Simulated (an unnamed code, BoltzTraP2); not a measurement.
# C (Diamond): band edges, effective masses and transport

Wanted: the gap, valleys, effective masses and constant-relaxation-time transport of C (Diamond).

Calculated with the unnamed code; DFT PBE, scalar-relativistic, plane waves, PAW.

## 1. Starting point

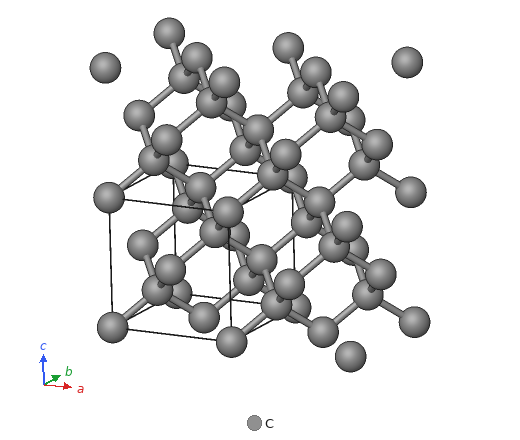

The cell as given, slightly off an axis (carbon grey). 2×1×2 cells are drawn. This picture shows the conventional cell, with its axes. Bonds to atoms that aren't drawn are left out. Some periodic images of atoms are drawn too.

Coordinates:

```cif
data_structure
_symmetry_space_group_name_H-M 'P 1'
_symmetry_Int_Tables_number 1
_cell_length_a 2.5221
_cell_length_b 2.5221
_cell_length_c 2.5221
_cell_angle_alpha 60.000
_cell_angle_beta 60.000
_cell_angle_gamma 60.000
_cell_volume 11.34
loop_
_atom_site_label
_atom_site_type_symbol
_atom_site_fract_x
_atom_site_fract_y
_atom_site_fract_z
_atom_site_occupancy
C1 C 0.50000 0.50000 0.50000 1
C2 C 0.75000 0.75000 0.75000 1
```

## 2. A first look on a coarse mesh

A coarse mesh with broad smearing shows cheaply whether there is a gap and how far the cell is from rest. The later settings follow from it.

File input.yaml:

```yaml
crystal:
  lattice:
    - [0.0, 1.78337, 1.78337]
    - [1.78337, 0.0, 1.78337]
    - [1.78337, 1.78337, 0.0]
  atoms:
    - { symbol: C, position: [0.5, 0.5, 0.5] }
    - { symbol: C, position: [0.75, 0.75, 0.75] }
kpoints:
  mp_grid: { grid: [8, 8, 8] }
hamiltonian:
  xc: pbe
scf:
  occupations: { method: gaussian, width: 0.05 }
output:
  forces: true
  stress: true
  eigenvalues: true
```

Launch:

```sh
dft run input.yaml --threads 4 --pin off --max-ram 9216MiB --backend cpu --events-out ev --progress --plain --runs-dir out
```

Numbers of over 12 decimals in the logs are rounded to 6 here.

Output:

```text
Engine: dft, aarch64-unknown-linux-gnu
Pseudopotentials: kind: paw
Pseudopotential: C, paw, valence charge 4, recommended cutoff 420 eV (normal), C.paw
Functional definition: PBE
  parameter kappa = 0.804
  parameter beta = 0.066725
  exchange = pbe_x(kappa = kappa, mu = beta*pi^2/3)
  correlation = pbe_c(beta = beta)
Crystal: 2 atoms, lattice volume = 11.344 Å³
Basis set: ecut = 420 eV, 229 PW (Γ), exchange–correlation on 36×36×36 points (8 copies of the dense FFT grid, shifted against one another)
Bands: 8, of which v1, the nominal top of the filled ones, is band 4 counted from 1 (3 counted from 0)
Symmetry: 48 space group operations
Space group: Fd-3m (ITA 227), of the structure as read, at distance tolerance 2.2e-5 Å
k-points: 29 of 512
Non-local potential: C, projectors of the file, l = 0: 2, l = 1: 2, l = 2: 1
PAW form: soft (Blöchl's): semilocal exchange-correlation on the pseudo side does not see the compensation charge
PAW one-centre angular grid: C, 110 points (default); XC on 64 Gauss nodes
Initial density: superposition of atomic densities (neutral atoms: chi_scale 0, normalization atom), corrected by the library's trained network
Initial wavefunctions: pseudopotential atomic-orbital guess
Functional: x = pbe(κ = 0.804, μ = 0.219515), c = pbe(β = 0.066725)
SCF iter   1: F=—  HF=-501.614437 eV  |F-HF|=—  |Δ(HF+E_count)|=         —  Δρ=1.77e-3  dr2=9.54e-5  ethr=1.77e-3  ⟨swp⟩=4.6  Hψ=1497  notcnv=0
preconditioner: auto → none  [insulator: Δε(μ)=4.149 eV  Ē_g=19.633 eV  σ=0.050 eV  W_gap=1.00  n_scr=0 (ndim 8)  ℏωp=31.2 eV  f_vac=0.000  D(μ)=0.00/eV (n_scr^D=0)  ε∞_Penn≈3.5]
SCF iter   2: F=—  HF=-501.614569 eV  |F-HF|=—  |Δ(HF+E_count)|=   1.32e-4  Δρ=9.07e-4  dr2=2.60e-5  ethr=1.19e-6  ⟨swp⟩=2.1  Hψ=568  notcnv=0
SCF iter   3: F=—  HF=-501.614620 eV  |F-HF|=—  |Δ(HF+E_count)|=   5.14e-5  Δρ=1.37e-4  dr2=1.36e-6  ethr=3.25e-7  ⟨swp⟩=2.2  Hψ=344  notcnv=0
SCF iter   4: F=—  HF=-501.614620 eV  |F-HF|=—  |Δ(HF+E_count)|=   4.58e-7  Δρ=6.25e-5  dr2=2.43e-7  ethr=1.71e-8  ⟨swp⟩=1.2  Hψ=244  notcnv=0
iter 5 did not close the SCF: its close was put off for the readings that it lacked (scf_convergence_deferred on its scf_iter line)
SCF iter   5: F=-501.614620 eV  HF=-501.614620 eV  |F-HF|=5.07e-11  |Δ(HF+E_count)|=   2.13e-8  Δρ=4.42e-6  dr2=9.26e-10  ethr=3.03e-9  ⟨swp⟩=2.3  Hψ=344  notcnv=0
SCF iter   6: F=-501.614620 eV  HF=-501.614620 eV  |F-HF|=8.24e-12  |Δ(HF+E_count)|=  9.42e-11  Δρ=4.90e-7  dr2=7.96e-12  ethr=1.16e-11  ⟨swp⟩=1.2  Hψ=705  notcnv=0
SCF 1 converged in 6 iterations: F = -501.614620 eV  dr2 = 7.96e-12
  greatest PAW one-centre occupation: 0.644 electrons in one spin orbital (limit 2), on the C atom at site 1 (counted from 0), in its partial waves of l = 0
SCF converged after 6 iterations
Free energy (F): -501.614620 eV
Harris-Foulkes:  -501.614620 eV  (|F-HF|=8.24e-12)
Internal energy: -501.614620 eV  (E = F + TS)
E sigma→0 (E₀):  -501.614620 eV
Fermi energy:    15.386637 eV
--- Per-component energies (eV) ---
  E_band       = 34.709820
  E_kinetic    = 184.543377
  E_local      = -122.406230  (includes V_loc(G=0)·N_el)
  E_nonlocal   = 53.314156
  E_hartree    = 26.771084
  E_xc         = -97.431307
  E_vxc        = -120.956983  (∫ρ·V_xc dr)
  E_paw        = -198.444353  (= ΣΔE_a)
  E_vpaw       = -13.326673  (= ΣTr[D̂ρ^β])
  E_aug_tail   = 0.000018  (compensation charges beyond the density's cutoff)
  E_ewald      = -347.961363
  E_smearing   = -0.000000  (= −TS)
  E_closure    = 0.000000  (closes the sum)
  Σ components = -501.614620   (vs F -501.614620, Δ=0.00e0)
--- Forces (eV/Å), atoms counted from 1 ---
  atom   1  C      0.00000000     0.00000000     0.00000000
  atom   2  C      0.00000000     0.00000000     0.00000000
  max |Σ_I F_I| component: 7.40e-17 eV/Å
--- Stress (GPa, compression-positive) ---
        1.788582       0.000000       0.000000
        0.000000       1.788582       0.000000
        0.000000       0.000000       1.788582
  P = ⅓ Tr σ = 1.7886 GPa (17.886 kbar)
--- Band table (eV; the first three rows and the last of 29) ---
  k-point 0: bands = ["-8.1623", "13.3168", "13.3168", "13.3168", "18.9107", "18.9107", "18.9107", "26.5949"]
  k-point 1: bands = ["-7.7304", "10.9000", "12.6635", "12.6635", "19.7686", "19.7686", "20.1938", "26.9667"]
  k-point 2: bands = ["-6.4476", "6.7233", "11.5668", "11.5668", "21.1105", "21.1105", "21.4552", "27.9172"]
  k-point 28: bands = ["1.3398", "1.3398", "4.9894", "4.9894", "23.9398", "23.9398", "25.6204", "25.6204"]
```

Run time: 0.79 s. Hardware: 4 threads of Arm Neoverse V1, shared host; peak memory 0.23 GiB.

In the SCF lines HF is the Harris–Foulkes energy and dr2 the Hartree energy of the density residual, in eV; the loop may stop once dr2 is under the threshold and the program's other checks hold. Hψ counts applications of the Hamiltonian.

A gap read on the k-mesh alone can miss the band edges.

This step gave:

- free energy: -501.6146 eV
- pressure: 1.789 GPa
- energy per atom: -250.8073 eV
- volume per atom: 5.672 Å³
- VBM k: 0, 0, 0
- CBM k: 0, 0.375, 0.375
- gap on the ground-state mesh: 4.140 eV
- direct gap on the ground-state mesh: 5.594 eV

The cell starts compressed (1.8 GPa), and the mesh shows a gap of 4.14 eV.

## 3. Run at the given cell

The cell keeps its given size, so that the results do not carry the functional's error in volume. Symmetry or small forces leave the ions in place.

input.yaml, the sections that differ from step 2:

```yaml
kpoints:
  mp_grid: { grid: [12, 12, 12] }
scf:
  occupations: { method: gaussian, width: 0.02 }
output:
  forces: true
  stress: true
  eigenvalues: true
  populations: true
# crystal, hamiltonian: as in step 2
```

Output:

```text
[...]
Crystal: 2 atoms, lattice volume = 11.344 Å³
Basis set: ecut = 420 eV, 229 PW (Γ), exchange–correlation on 36×36×36 points (8 copies of the dense FFT grid, shifted against one another)
Bands: 8, of which v1, the nominal top of the filled ones, is band 4 counted from 1 (3 counted from 0)
Symmetry: 48 space group operations
[...]
k-points: 72 of 1728
[...]
SCF iter   1: F=—  HF=-501.615430 eV  |F-HF|=—  |Δ(HF+E_count)|=         —  Δρ=1.75e-3  dr2=9.13e-5  ethr=1.77e-3  ⟨swp⟩=5.2  Hψ=3782  notcnv=0
[...]
SCF iter   6: F=-501.615583 eV  HF=-501.615583 eV  |F-HF|=7.33e-12  |Δ(HF+E_count)|=  1.45e-10  Δρ=5.30e-7  dr2=9.65e-12  ethr=1.18e-11  ⟨swp⟩=1.3  Hψ=1739  notcnv=0
SCF 1 converged in 6 iterations: F = -501.615583 eV  dr2 = 9.65e-12
[...]
SCF converged after 6 iterations
Free energy (F): -501.615583 eV
[...]
Internal energy: -501.615583 eV  (E = F + TS)
E sigma→0 (E₀):  -501.615583 eV
Fermi energy:    15.396530 eV
[...]
--- Stress (GPa, compression-positive) ---
        1.781818      -0.000000      -0.000000
       -0.000000       1.781818      -0.000000
        0.000000       0.000000       1.781818
  P = ⅓ Tr σ = 1.7818 GPa (17.818 kbar)
--- Band table (eV; the first three rows and the last of 72) ---
[...]
--- Löwdin populations: 2 sites ---
  site symbol       q [e]
     0      C      3.9861
     1      C      3.9861
  spilling = 0.003486 (of n_electrons = 8.000000)
```

Elapsed: 0.46 s, on 4 threads; peak memory 0.25 GiB.

Numbers from this step:

| Item | Value |
| --- | --- |
| free energy | -501.6156 eV |
| pressure | 1.782 GPa |
| energy per atom | -250.8078 eV |
| CBM k | 0, 0.3333, 0.3333 |
| gap on the ground-state mesh | 4.160 eV |

Between step 2 and this run (k-mesh 12×12×12 and smearing width 0.02 eV) the value for the gap on the ground-state mesh moves from 4.14 eV to 4.16 eV.

## 4. Bands over the whole zone

A mesh of 24×24×24 points at fixed density shows where the extrema lie and feeds the interpolation.

input.yaml, the sections that differ from step 3:

```yaml
kpoints:
  mp_grid: { grid: [12, 12, 12] }
  band_path:
    path:
      - [[0.0, 0.0, 0.0], [0.5, 0.0, 0.5], [0.625, 0.25, 0.625]]
      - [[0.375, 0.375, 0.75], [0.0, 0.0, 0.0], [0.5, 0.5, 0.5], [0.5, 0.25, 0.75], [0.5, 0.0, 0.5]]
    npoints: 8
scf:
  occupations: { method: gaussian, width: 0.01 }
  n_extra_bands: 8
output:
  eigenvalues: true
  boltztrap: { nscf_kmesh: [24, 24, 24] }
checkpoint:
  read: start.run
  write: ck
  compress: false
  write_wavefunctions: false
  write_every: 100000
# crystal, hamiltonian: as in step 3
```

Output:

```text
Warning: checkpoint.read: basis.xc_grid differs: saved 2, current 1 (points along each axis for each point of the dense box; where the key is left out runs that use forces, runs that use the stress, dielectric runs by a finite field, finite-displacement phonons, runs of phonons.displacement_patterns under a GGA or a meta-GGA, phonons by method: dfpt, dielectric runs by the response, runs on support functions, runs on [...]
[...]
Crystal: 2 atoms, lattice volume = 11.344 Å³
Basis set: ecut = 420 eV, 229 PW (Γ)
Bands: 12, of which v1, the nominal top of the filled ones, is band 4 counted from 1 (3 counted from 0)
Symmetry: 48 space group operations
[...]
k-points: 72 of 1728
[...]
iter 1 solved again at ethr=7.71e-8 eV; its pass at ethr=3.10e-3 eV (dr2=6.17e-6 eV) is discarded
SCF iter   1: F=—  HF=-501.615582 eV  |F-HF|=—  |Δ(HF+E_count)|=         —  Δρ=7.41e-7  dr2=1.44e-11  ethr=7.71e-8  ⟨swp⟩=3.0  Hψ=7027  notcnv=0
eigensolver tolerance schedule: the retry pair's looser diagonalisation over-reported the residual by 427394.52 of it (diagonalisation noise at an unbounded share of the residual, at the tolerance the schedule requests for it); recorded, not acted on — ethr = c·dr2/N_el stays at c = 1.0e-1
[...]
SCF iter   6: F=-501.615582 eV  HF=-501.615582 eV  |F-HF|=1.14e-13  |Δ(HF+E_count)|=  5.68e-14  Δρ=4.90e-10  dr2=5.25e-18  ethr=1.00e-12  ⟨swp⟩=1.0  Hψ=2016  notcnv=0
SCF 1 converged in 6 iterations: F = -501.615582 eV  dr2 = 5.25e-18
[...]
NSCF: frozen V_eff on 50 k-points
[...]
SCF converged after 6 iterations
Free energy (F): -501.615582 eV
[...]
Internal energy: -501.615582 eV  (E = F + TS)
E sigma→0 (E₀):  -501.615582 eV
Fermi energy:    15.396557 eV
[...]
--- Band table (eV; the first three rows and the last of 72) ---
  k-point 0: bands = [-8.1626, 13.3165, 13.3165, 13.3165, 18.9104, 18.9104, 18.9104, 26.5945, ... 4 higher]
  k-point 1: bands = [-7.9703, 12.0887, 12.9927, 12.9927, 19.3331, 19.3331, 19.6249, 26.7612, ... 4 higher]
  k-point 2: bands = [-7.3960, 9.5581, 12.2903, 12.2903, 20.2512, 20.2512, 20.7088, 27.2417, ... 4 higher]
  k-point 71: bands = [1.3396, 1.3396, 4.9892, 4.9892, 23.9396, 23.9396, 25.6201, 25.6201, ... 4 higher]
```

The job ended after 1 s (4 threads; peak memory 0.25 GiB; 3 s of CPU time).

The electronic bands at the labelled points (eV, zero at the Fermi level of the run; v1 is the highest filled band, c1 the lowest empty one):

```
    point      v3      v2      v1    c1    c2     c3
        Γ   -2.08   -2.08   -2.08  3.51  3.51   3.51
        X  -14.85   -8.39   -8.39  2.69  2.69  14.72
        U  -13.82  -11.40   -7.45  3.60  8.66  12.28
jump to K  -13.82  -11.40   -7.45  3.60  8.66  12.28
        Γ   -2.08   -2.08   -2.08  3.51  3.51   3.51
        L  -15.46   -4.89   -4.89  6.39  6.39   6.75
        W  -14.06  -10.41  -10.41  8.54  8.54  10.22
        X  -14.85   -8.39   -8.39  2.69  2.69  14.72
```

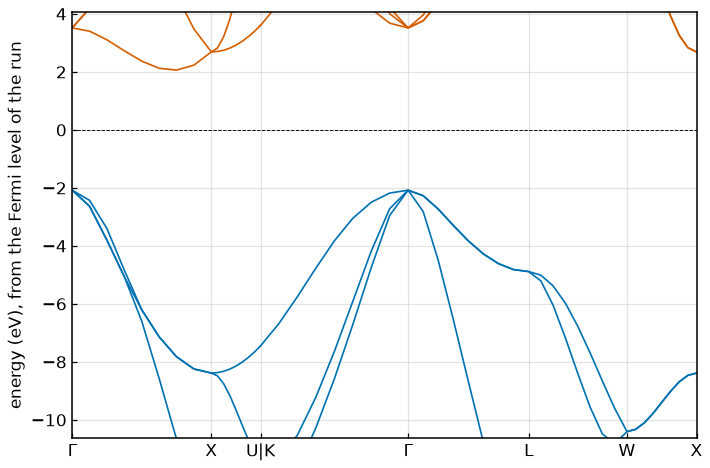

Electronic bands along the path; lines of filled and empty bands in two colours.

The path shows an indirect gap of 4.14 eV (valence top at Γ, conduction bottom between Γ and X). The least direct gap is 5.59 eV.

## 5. Locating the extrema

An extremum need not lie on a mesh point. Small steps around each candidate give slope and curvature, and a Newton step moves towards the true extremum.

input.yaml, the sections that differ from step 4:

```yaml
kpoints:
  mp_grid: { grid: [12, 12, 12] }
output:
  eigenvalues: true
  eigenstates:
    kpoints:
      - [0.0, 0.375, 0.375]
      - [0.0, 0.393042196, 0.393042196]
      - [0.018042196, 0.375, 0.393042196]
      - [0.018042196, 0.393042196, 0.375]
      - [0.012757759, 0.387757759, 0.400515518]
      - [-0.012757759, 0.387757759, 0.375]
      - [0.012757759, 0.400515518, 0.387757759]
      - [-0.012757759, 0.375, 0.387757759]
      - [0.025515518, 0.387757759, 0.387757759]
      - [0.0, 0.362242241, 0.387757759]
      - [0.0, 0.356957804, 0.356957804]
      - [-0.018042196, 0.375, 0.356957804]
      - [-0.018042196, 0.356957804, 0.375]
      - [-0.012757759, 0.362242241, 0.349484482]
      - [0.012757759, 0.362242241, 0.375]
      - [-0.012757759, 0.349484482, 0.362242241]
      - [0.012757759, 0.375, 0.362242241]
      - [-0.025515518, 0.362242241, 0.362242241]
      - [0.0, 0.387757759, 0.362242241]
# crystal, hamiltonian, scf, checkpoint: as in step 4
```

Output:

```text
[...]
Crystal: 2 atoms, lattice volume = 11.344 Å³
Basis set: ecut = 420 eV, 229 PW (Γ)
Bands: 12, of which v1, the nominal top of the filled ones, is band 4 counted from 1 (3 counted from 0)
Symmetry: 48 space group operations
[...]
k-points: 72 of 1728
[...]
SCF iter   6: F=-501.615582 eV  HF=-501.615582 eV  |F-HF|=1.14e-13  |Δ(HF+E_count)|=  5.68e-14  Δρ=4.90e-10  dr2=5.25e-18  ethr=1.00e-12  ⟨swp⟩=1.0  Hψ=2016  notcnv=0
SCF 1 converged in 6 iterations: F = -501.615582 eV  dr2 = 5.25e-18
[...]
SCF converged after 6 iterations
Free energy (F): -501.615582 eV
[...]
Internal energy: -501.615582 eV  (E = F + TS)
E sigma→0 (E₀):  -501.615582 eV
Fermi energy:    15.396557 eV
[...]
--- Band table (eV; the first three rows and the last of 72) ---
  k-point 0: bands = [-8.1626, 13.3165, 13.3165, 13.3165, 18.9104, 18.9104, 18.9104, 26.5945, ... 4 higher]
  k-point 1: bands = [-7.9703, 12.0887, 12.9927, 12.9927, 19.3331, 19.3331, 19.6249, 26.7612, ... 4 higher]
  k-point 2: bands = [-7.3960, 9.5581, 12.2903, 12.2903, 20.2512, 20.2512, 20.7088, 27.2417, ... 4 higher]
  k-point 71: bands = [1.3396, 1.3396, 4.9892, 4.9892, 23.9396, 23.9396, 25.6201, 25.6201, ... 4 higher]
```

Wall time 0.43 s (4 threads); peak memory 0.24 GiB; 1.1 s of CPU time.

## 6. Locating the extrema

input.yaml, the sections that differ from step 5:

```yaml
output:
  eigenvalues: true
  eigenstates:
    kpoints:
      - [0.0, 0.36334561, 0.36334561]
      - [0.0, 0.369359675, 0.369359675]
      - [0.006014065, 0.36334561, 0.369359675]
      - [0.006014065, 0.369359675, 0.36334561]
      - [0.004252586, 0.367598196, 0.371850783]
      - [-0.004252586, 0.367598196, 0.36334561]
      - [0.004252586, 0.371850783, 0.367598196]
      - [-0.004252586, 0.36334561, 0.367598196]
      - [0.008505173, 0.367598196, 0.367598196]
      - [0.0, 0.359093024, 0.367598196]
      - [0.0, 0.357331545, 0.357331545]
      - [-0.006014065, 0.36334561, 0.357331545]
      - [-0.006014065, 0.357331545, 0.36334561]
      - [-0.004252586, 0.359093024, 0.354840437]
      - [0.004252586, 0.359093024, 0.36334561]
      - [-0.004252586, 0.354840437, 0.359093024]
      - [0.004252586, 0.36334561, 0.359093024]
      - [-0.008505173, 0.359093024, 0.359093024]
      - [0.0, 0.367598196, 0.359093024]
# crystal, kpoints, hamiltonian, scf, checkpoint: as in step 5
```

Output:

```text
[...]
Crystal: 2 atoms, lattice volume = 11.344 Å³
Basis set: ecut = 420 eV, 229 PW (Γ)
Bands: 12, of which v1, the nominal top of the filled ones, is band 4 counted from 1 (3 counted from 0)
Symmetry: 48 space group operations
[...]
k-points: 72 of 1728
[...]
Fermi energy:    15.396557 eV
[...]
--- Band table (eV; the first three rows and the last of 72) ---
  k-point 0: bands = [-8.1626, 13.3165, 13.3165, 13.3165, 18.9104, 18.9104, 18.9104, 26.5945, ... 4 higher]
  k-point 1: bands = [-7.9703, 12.0887, 12.9927, 12.9927, 19.3331, 19.3331, 19.6249, 26.7612, ... 4 higher]
  k-point 2: bands = [-7.3960, 9.5581, 12.2903, 12.2903, 20.2512, 20.2512, 20.7088, 27.2417, ... 4 higher]
  k-point 71: bands = [1.3396, 1.3396, 4.9892, 4.9892, 23.9396, 23.9396, 25.6201, 25.6201, ... 4 higher]
[key lines of the parts left out:]
SCF converged after 6 iterations
Free energy (F): -501.615582 eV
```

Run time: 0.43 s. Hardware: 4 threads; peak memory 0.23 GiB; 1.1 s of CPU time.

(Continued in part 2 of 3.)

[Launcher and loader lines and one remark on files are left out of these logs.]

[Logs are printed without paths, hosts, clocks, repeated set-up lines and the standing remarks that a program may print on its own settings, such as how far it seeks lower states.]

[Hosts, paths, dates, database ids (printed as entryN), source tags and the programs' standing remarks are cut or masked in the printed files.]
